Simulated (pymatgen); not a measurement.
# Ca₂CuO₃: X-ray and neutron lines compared

Ca₂CuO₃ (space group Immm, No. 71); a = 3.259 Å, b = 3.779 Å and c = 12.239 Å. The two patterns below are simulations from the same structure, for Co Kα radiation (1.7903 Å) and neutrons of 1.1545 Å (without magnetic scattering). The axis Q = 4π sin θ/λ doesn’t depend on the wavelength, so lines of the same planes stand at the same place.

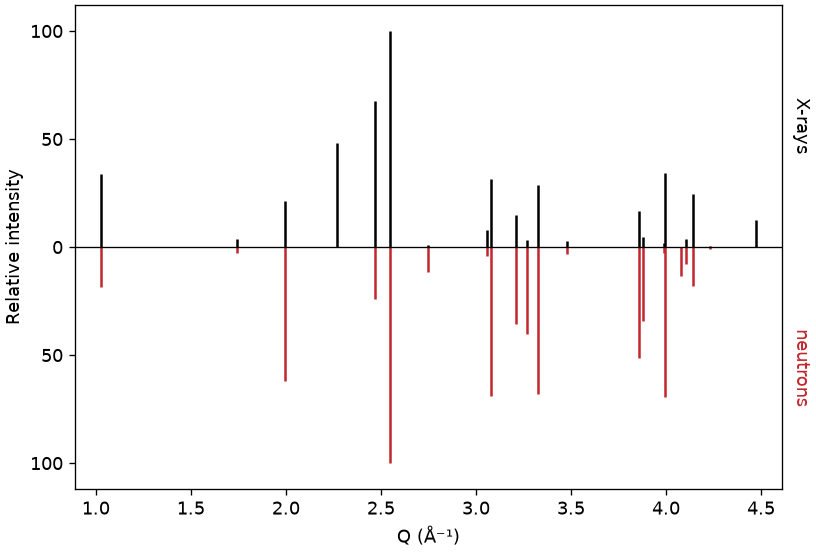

(110), at d = 2.468 Å, is the strongest line with both in the range shown. (101) goes from 21 % with X-rays to 62 % with neutrons. (103) goes from 67 % with X-rays to 24 % with neutrons. X-rays scatter from electrons, so Cu with 29 of them outweighs O with 8, and the atoms' scattering falls off towards high Q. Neutrons scatter from nuclei, without such a fall-off, and with scattering lengths that have nothing to do with the number of electrons: 7.7 fm for Cu, 4.7 fm for Ca and 5.8 fm for O. Both patterns are scaled to their strongest line in the range shown; lines under about 0.5 % are missing.

Measured cost of the runs behind these results (pymatgen, Ca2CuO3), all on 1 thread of Arm Neoverse V2, shared host:

| run | wall time |
| --- | --- |
| X-ray powder pattern | 1.2 s |
| neutron powder pattern | 1.2 s |
